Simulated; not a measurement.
# AlH₃Cl (doublet): PBE, BLYP, r2SCAN over a scan of the distance Al1–H4 along a hydrogen transfer, cc-pVDZ

Aim: run AlH₃Cl (doublet) with these functionals over a scan of the distance Al1–H4 along a hydrogen transfer, and hold them against the top wave-function level at the same points.

Method: cc-pVDZ, all electrons in the functionals; program: unnamed code, Gaussian basis.

Plan: PBE, BLYP, r2SCAN, at 1.475 Å; 1.586 Å; 1.644 Å; 1.702 Å; 1.761 Å; 1.819 Å; 1.877 Å; 1.936 Å; 1.994 Å.

13 further runs of the same task are left out: 9 for a known fault of the program, 4 that didn't finish.

## 1. The geometry

The geometry derives from fragments relaxed apart (PBE0/def2-TZVP) and kept rigid, so it is no stationary point. A hydrogen atom is moved between rigid fragments.

5 atoms, charge 0, spin multiplicity 2.

Atoms are counted from 1 here; the program's logs count them from 0.

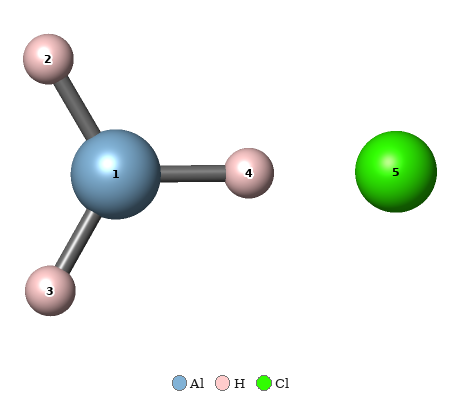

The geometry (aluminium light blue, hydrogen pink, chlorine green); atoms are numbered from 1 in the order of the file.

As a file:

```xyz
5
AlClH3
Al   -1.81115    0.00000    0.00000
H    -2.60407    1.37338    0.00000
H    -2.60407   -1.37338    0.00000
H    -0.22530    0.00000    0.00000
Cl    1.53285    0.00000    0.00000
```

No dispersion term is added.

The geometry shown and the zero of energy belong to the point 1.586 Å. The yardstick, UCCSDT(Q), and other wave-function levels (R restricted, U unrestricted, valence and pair active spaces) come from earlier runs.

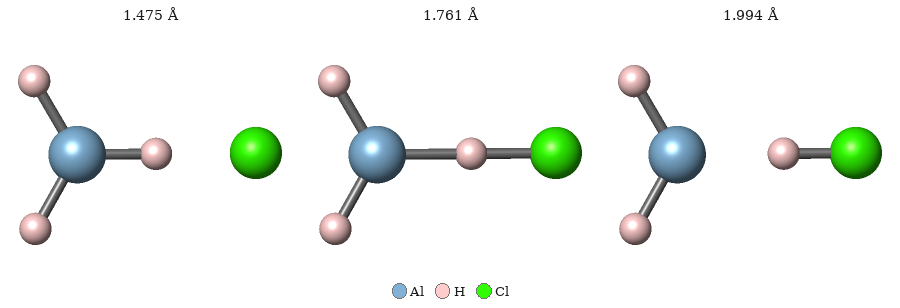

Three points of the scan; sticks are drawn by distance.

## 2. PBE, 1.475 Å

The input, in.yaml:

```yaml
crystal:
  periodic: [false, false, false]
  atoms:
    - {symbol: Al, position_ang: [-1.809442, 0.000000, 0.000000]}
    - {symbol: H, position_ang: [-2.602366, 1.373384, 0.000000]}
    - {symbol: H, position_ang: [-2.602366, -1.373384, 0.000000]}
    - {symbol: H, position_ang: [-0.334442, 0.000000, 0.000000]}
    - {symbol: Cl, position_ang: [1.534558, 0.000000, 0.000000]}
basis:
  gaussian: {orbitals: cc-pVDZ}
magnetization: {spin_polarized: true, initial_magnetization: 1}
hamiltonian: {xc: {name: PBE}}
output: {orbitals: {seedname: orbitals}}
```

Run with:

```console
dft run in.yaml --threads 1 --pin off --events-out ev --progress --plain --max-ram 2393MiB
```

The program printed, shortened:

```text
Functional definition: PBE
  name "PBE"
  cite "Perdew, Burke & Ernzerhof, Phys. Rev. Lett. 77, 3865 (1996) doi:10.1103/PhysRevLett.77.3865"
  parent pbe
[...]
504 factors; integrals over basis functions are off by at most 2.1e-3 eV
[...]
mean field -19156.94060088 eV, -704.0045820417 hartree, gradient 4.4e-5 eV, S^2 0.751410; 0 other end points of the search recorded, 0 dependent functions left out
reference -19156.94063983 eV, -704.0045834731 hartree; 17, 16 occupied and 34, 35 virtual orbitals, 504 factors
Total energy: -19156.94063983 eV, -704.0045834731 hartree
```

Run time: 1.4 s. Hardware: 1 thread of Arm Neoverse V1, shared host.

From the report: ⟨S²⟩ of the determinant 0.751 (pure doublet: 0.75).

## 3. PBE, 1.586 Å

The input, in.yaml:

```yaml
crystal:
  periodic: [false, false, false]
  atoms:
    - {symbol: Al, position_ang: [-1.811149, 0.000000, 0.000000]}
    - {symbol: H, position_ang: [-2.604073, 1.373384, 0.000000]}
    - {symbol: H, position_ang: [-2.604073, -1.373384, 0.000000]}
    - {symbol: H, position_ang: [-0.225302, 0.000000, 0.000000]}
    - {symbol: Cl, position_ang: [1.532851, 0.000000, 0.000000]}
basis:
  gaussian: {orbitals: cc-pVDZ}
magnetization: {spin_polarized: true, initial_magnetization: 1}
hamiltonian: {xc: {name: PBE}}
output: {orbitals: {seedname: orbitals}}
```

Same command.

The program printed, shortened:

```text
Functional definition: PBE
  name "PBE"
  cite "Perdew, Burke & Ernzerhof, Phys. Rev. Lett. 77, 3865 (1996) doi:10.1103/PhysRevLett.77.3865"
  parent pbe
[...]
506 factors; integrals over basis functions are off by at most 1.6e-3 eV
[...]
mean field -19157.21213433 eV, -704.0145607118 hartree, gradient 4.9e-5 eV, S^2 0.751488; 0 other end points of the search recorded, 0 dependent functions left out
reference -19157.21217347 eV, -704.0145621502 hartree; 17, 16 occupied and 34, 35 virtual orbitals, 506 factors
Total energy: -19157.21217347 eV, -704.0145621502 hartree
```

Wall time 1.5 s (1 thread of Arm Neoverse V1, shared host).

From the report: ⟨S²⟩ of the determinant 0.751 (pure doublet: 0.75).

## 4. PBE, 1.644 Å

The input, in.yaml:

```yaml
crystal:
  periodic: [false, false, false]
  atoms:
    - {symbol: Al, position_ang: [-1.812044, 0.000000, 0.000000]}
    - {symbol: H, position_ang: [-2.604968, 1.373384, 0.000000]}
    - {symbol: H, position_ang: [-2.604968, -1.373384, 0.000000]}
    - {symbol: H, position_ang: [-0.168044, 0.000000, 0.000000]}
    - {symbol: Cl, position_ang: [1.531956, 0.000000, 0.000000]}
basis:
  gaussian: {orbitals: cc-pVDZ}
magnetization: {spin_polarized: true, initial_magnetization: 1}
hamiltonian: {xc: {name: PBE}}
output: {orbitals: {seedname: orbitals}}
```

The command is unchanged.

The program printed, shortened:

```text
Functional definition: PBE
  name "PBE"
  cite "Perdew, Burke & Ernzerhof, Phys. Rev. Lett. 77, 3865 (1996) doi:10.1103/PhysRevLett.77.3865"
  parent pbe
[...]
506 factors; integrals over basis functions are off by at most 1.3e-3 eV
[...]
mean field -19157.30404656 eV, -704.0179384241 hartree, gradient 4.7e-5 eV, S^2 0.751540; 0 other end points of the search recorded, 0 dependent functions left out
reference -19157.30408582 eV, -704.0179398669 hartree; 17, 16 occupied and 34, 35 virtual orbitals, 506 factors
Total energy: -19157.30408582 eV, -704.0179398669 hartree
```

Run time: 1.5 s. Hardware: 1 thread of Arm Neoverse V1, shared host.

From the report: ⟨S²⟩ of the determinant 0.752 (pure doublet: 0.75).

From 1.586 Å: -0.092 eV.

## 5. PBE, 1.702 Å

The input, in.yaml:

```yaml
crystal:
  periodic: [false, false, false]
  atoms:
    - {symbol: Al, position_ang: [-1.812937, 0.000000, 0.000000]}
    - {symbol: H, position_ang: [-2.605861, 1.373384, 0.000000]}
    - {symbol: H, position_ang: [-2.605861, -1.373384, 0.000000]}
    - {symbol: H, position_ang: [-0.110937, 0.000000, 0.000000]}
    - {symbol: Cl, position_ang: [1.531063, 0.000000, 0.000000]}
basis:
  gaussian: {orbitals: cc-pVDZ}
magnetization: {spin_polarized: true, initial_magnetization: 1}
hamiltonian: {xc: {name: PBE}}
output: {orbitals: {seedname: orbitals}}
```

Launched as before.

The program printed, shortened:

```text
Functional definition: PBE
  name "PBE"
  cite "Perdew, Burke & Ernzerhof, Phys. Rev. Lett. 77, 3865 (1996) doi:10.1103/PhysRevLett.77.3865"
  parent pbe
[...]
506 factors; integrals over basis functions are off by at most 1.1e-3 eV
[...]
mean field -19157.37468178 eV, -704.0205342203 hartree, gradient 5.0e-5 eV, S^2 0.751582; 0 other end points of the search recorded, 0 dependent functions left out
reference -19157.37472117 eV, -704.0205356678 hartree; 17, 16 occupied and 34, 35 virtual orbitals, 506 factors
Total energy: -19157.37472117 eV, -704.0205356678 hartree
```

Run time: 1.4 s. Hardware: 1 thread of Arm Neoverse V1, shared host.

From the report: ⟨S²⟩ of the determinant 0.752 (pure doublet: 0.75).

From 1.586 Å: -0.163 eV.

## 6. PBE, 1.761 Å

The input, in.yaml:

```yaml
crystal:
  periodic: [false, false, false]
  atoms:
    - {symbol: Al, position_ang: [-1.813846, 0.000000, 0.000000]}
    - {symbol: H, position_ang: [-2.606770, 1.373384, 0.000000]}
    - {symbol: H, position_ang: [-2.606770, -1.373384, 0.000000]}
    - {symbol: H, position_ang: [-0.052846, 0.000000, 0.000000]}
    - {symbol: Cl, position_ang: [1.530154, 0.000000, 0.000000]}
basis:
  gaussian: {orbitals: cc-pVDZ}
magnetization: {spin_polarized: true, initial_magnetization: 1}
hamiltonian: {xc: {name: PBE}}
output: {orbitals: {seedname: orbitals}}
```

The command is unchanged.

The program printed, shortened:

```text
Functional definition: PBE
  name "PBE"
  cite "Perdew, Burke & Ernzerhof, Phys. Rev. Lett. 77, 3865 (1996) doi:10.1103/PhysRevLett.77.3865"
  parent pbe
[...]
506 factors; integrals over basis functions are off by at most 1.0e-3 eV
[...]
mean field -19157.43210156 eV, -704.0226443584 hartree, gradient 5.5e-5 eV, S^2 0.751596; 0 other end points of the search recorded, 0 dependent functions left out
reference -19157.43214108 eV, -704.0226458107 hartree; 17, 16 occupied and 34, 35 virtual orbitals, 506 factors
Total energy: -19157.43214108 eV, -704.0226458107 hartree
```

It took 1.4 s on 1 thread of Arm Neoverse V1, shared host.

From the report: ⟨S²⟩ of the determinant 0.752 (pure doublet: 0.75).

From 1.586 Å: -0.220 eV.

## 7. PBE, 1.819 Å

The input, in.yaml:

```yaml
crystal:
  periodic: [false, false, false]
  atoms:
    - {symbol: Al, position_ang: [-1.814739, 0.000000, 0.000000]}
    - {symbol: H, position_ang: [-2.607663, 1.373384, 0.000000]}
    - {symbol: H, position_ang: [-2.607663, -1.373384, 0.000000]}
    - {symbol: H, position_ang: [0.004261, 0.000000, 0.000000]}
    - {symbol: Cl, position_ang: [1.529261, 0.000000, 0.000000]}
basis:
  gaussian: {orbitals: cc-pVDZ}
magnetization: {spin_polarized: true, initial_magnetization: 1}
hamiltonian: {xc: {name: PBE}}
output: {orbitals: {seedname: orbitals}}
```

The command is unchanged.

The program printed, shortened:

```text
Functional definition: PBE
  name "PBE"
  cite "Perdew, Burke & Ernzerhof, Phys. Rev. Lett. 77, 3865 (1996) doi:10.1103/PhysRevLett.77.3865"
  parent pbe
[...]
504 factors; integrals over basis functions are off by at most 1.6e-3 eV
[...]
mean field -19157.47759528 eV, -704.0243162220 hartree, gradient 5.9e-5 eV, S^2 0.751575; 0 other end points of the search recorded, 0 dependent functions left out
reference -19157.47763491 eV, -704.0243176781 hartree; 17, 16 occupied and 34, 35 virtual orbitals, 504 factors
Total energy: -19157.47763491 eV, -704.0243176781 hartree
```

Wall time 1.6 s (1 thread of Arm Neoverse V1, shared host).

From the report: ⟨S²⟩ of the determinant 0.752 (pure doublet: 0.75).

From 1.586 Å: -0.265 eV.

## 8. PBE, 1.877 Å

The input, in.yaml:

```yaml
crystal:
  periodic: [false, false, false]
  atoms:
    - {symbol: Al, position_ang: [-1.815632, 0.000000, 0.000000]}
    - {symbol: H, position_ang: [-2.608556, 1.373384, 0.000000]}
    - {symbol: H, position_ang: [-2.608556, -1.373384, 0.000000]}
    - {symbol: H, position_ang: [0.061368, 0.000000, 0.000000]}
    - {symbol: Cl, position_ang: [1.528368, 0.000000, 0.000000]}
basis:
  gaussian: {orbitals: cc-pVDZ}
magnetization: {spin_polarized: true, initial_magnetization: 1}
hamiltonian: {xc: {name: PBE}}
output: {orbitals: {seedname: orbitals}}
```

Same command.

The program printed, shortened:

```text
Functional definition: PBE
  name "PBE"
  cite "Perdew, Burke & Ernzerhof, Phys. Rev. Lett. 77, 3865 (1996) doi:10.1103/PhysRevLett.77.3865"
  parent pbe
[...]
504 factors; integrals over basis functions are off by at most 1.3e-3 eV
[...]
mean field -19157.51079338 eV, -704.0255362295 hartree, gradient 5.9e-5 eV, S^2 0.751525; 0 other end points of the search recorded, 0 dependent functions left out
reference -19157.51083307 eV, -704.0255376881 hartree; 17, 16 occupied and 34, 35 virtual orbitals, 504 factors
Total energy: -19157.51083307 eV, -704.0255376881 hartree
```

Wall time 1.5 s (1 thread of Arm Neoverse V1, shared host).

From the report: ⟨S²⟩ of the determinant 0.752 (pure doublet: 0.75).

From 1.586 Å: -0.299 eV.

## 9. PBE, 1.936 Å

The input, in.yaml:

```yaml
crystal:
  periodic: [false, false, false]
  atoms:
    - {symbol: Al, position_ang: [-1.816541, 0.000000, 0.000000]}
    - {symbol: H, position_ang: [-2.609464, 1.373384, 0.000000]}
    - {symbol: H, position_ang: [-2.609464, -1.373384, 0.000000]}
    - {symbol: H, position_ang: [0.119459, 0.000000, 0.000000]}
    - {symbol: Cl, position_ang: [1.527459, 0.000000, 0.000000]}
basis:
  gaussian: {orbitals: cc-pVDZ}
magnetization: {spin_polarized: true, initial_magnetization: 1}
hamiltonian: {xc: {name: PBE}}
output: {orbitals: {seedname: orbitals}}
```

The command is unchanged.

The program printed, shortened:

```text
Functional definition: PBE
  name "PBE"
  cite "Perdew, Burke & Ernzerhof, Phys. Rev. Lett. 77, 3865 (1996) doi:10.1103/PhysRevLett.77.3865"
  parent pbe
[...]
504 factors; integrals over basis functions are off by at most 1.3e-3 eV
[...]
mean field -19157.52471033 eV, -704.0260476682 hartree, gradient 5.3e-5 eV, S^2 0.751460; 0 other end points of the search recorded, 0 dependent functions left out
reference -19157.52475005 eV, -704.0260491277 hartree; 17, 16 occupied and 34, 35 virtual orbitals, 504 factors
Total energy: -19157.52475005 eV, -704.0260491277 hartree
```

Run time: 1.6 s. Hardware: 1 thread of Arm Neoverse V1, shared host.

From the report: ⟨S²⟩ of the determinant 0.751 (pure doublet: 0.75).

From 1.586 Å: -0.313 eV.

## 10. PBE, 1.994 Å

The input, in.yaml:

```yaml
crystal:
  periodic: [false, false, false]
  atoms:
    - {symbol: Al, position_ang: [-1.817434, 0.000000, 0.000000]}
    - {symbol: H, position_ang: [-2.610357, 1.373384, 0.000000]}
    - {symbol: H, position_ang: [-2.610357, -1.373384, 0.000000]}
    - {symbol: H, position_ang: [0.176566, 0.000000, 0.000000]}
    - {symbol: Cl, position_ang: [1.526566, 0.000000, 0.000000]}
basis:
  gaussian: {orbitals: cc-pVDZ}
magnetization: {spin_polarized: true, initial_magnetization: 1}
hamiltonian: {xc: {name: PBE}}
output: {orbitals: {seedname: orbitals}}
```

Same command.

The program printed, shortened:

```text
Functional definition: PBE
  name "PBE"
  cite "Perdew, Burke & Ernzerhof, Phys. Rev. Lett. 77, 3865 (1996) doi:10.1103/PhysRevLett.77.3865"
  parent pbe
[...]
506 factors; integrals over basis functions are off by at most 1.0e-3 eV
[...]
mean field -19157.50515943 eV, -704.0253291857 hartree, gradient 4.9e-5 eV, S^2 0.751400; 0 other end points of the search recorded, 0 dependent functions left out
reference -19157.50519913 eV, -704.0253306447 hartree; 17, 16 occupied and 34, 35 virtual orbitals, 506 factors
Total energy: -19157.50519913 eV, -704.0253306447 hartree
```

Run time: 1.6 s. Hardware: 1 thread of Arm Neoverse V1, shared host.

From the report: ⟨S²⟩ of the determinant 0.751 (pure doublet: 0.75).

From 1.586 Å: -0.293 eV.

## 11. BLYP, 1.475 Å

The input, in.yaml:

```yaml
crystal:
  periodic: [false, false, false]
  atoms:
    - {symbol: Al, position_ang: [-1.809442, 0.000000, 0.000000]}
    - {symbol: H, position_ang: [-2.602366, 1.373384, 0.000000]}
    - {symbol: H, position_ang: [-2.602366, -1.373384, 0.000000]}
    - {symbol: H, position_ang: [-0.334442, 0.000000, 0.000000]}
    - {symbol: Cl, position_ang: [1.534558, 0.000000, 0.000000]}
basis:
  gaussian: {orbitals: cc-pVDZ}
magnetization: {spin_polarized: true, initial_magnetization: 1}
hamiltonian: {xc: {name: BLYP}}
```

The command is unchanged.

The program printed, shortened:

```text
Functional definition: BLYP
  name "BLYP"
  cite "Becke, Phys. Rev. A 38, 3098 (1988) doi:10.1103/PhysRevA.38.3098"
  cite "Lee, Yang & Parr, Phys. Rev. B 37, 785 (1988) doi:10.1103/PhysRevB.37.785"
[...]
504 factors; integrals over basis functions are off by at most 2.1e-3 eV
[...]
mean field -19165.94394773 eV, -704.3354489356 hartree, gradient 4.9e-5 eV, S^2 0.751366; 0 other end points of the search recorded, 0 dependent functions left out
reference -19165.94426781 eV, -704.3354606985 hartree; 17, 16 occupied and 34, 35 virtual orbitals, 504 factors
Total energy: -19165.94426781 eV, -704.3354606985 hartree
```

It took 1.5 s on 1 thread of Arm Neoverse V1, shared host.

From the report: ⟨S²⟩ of the determinant 0.751 (pure doublet: 0.75).

[end of part 1 of 3]
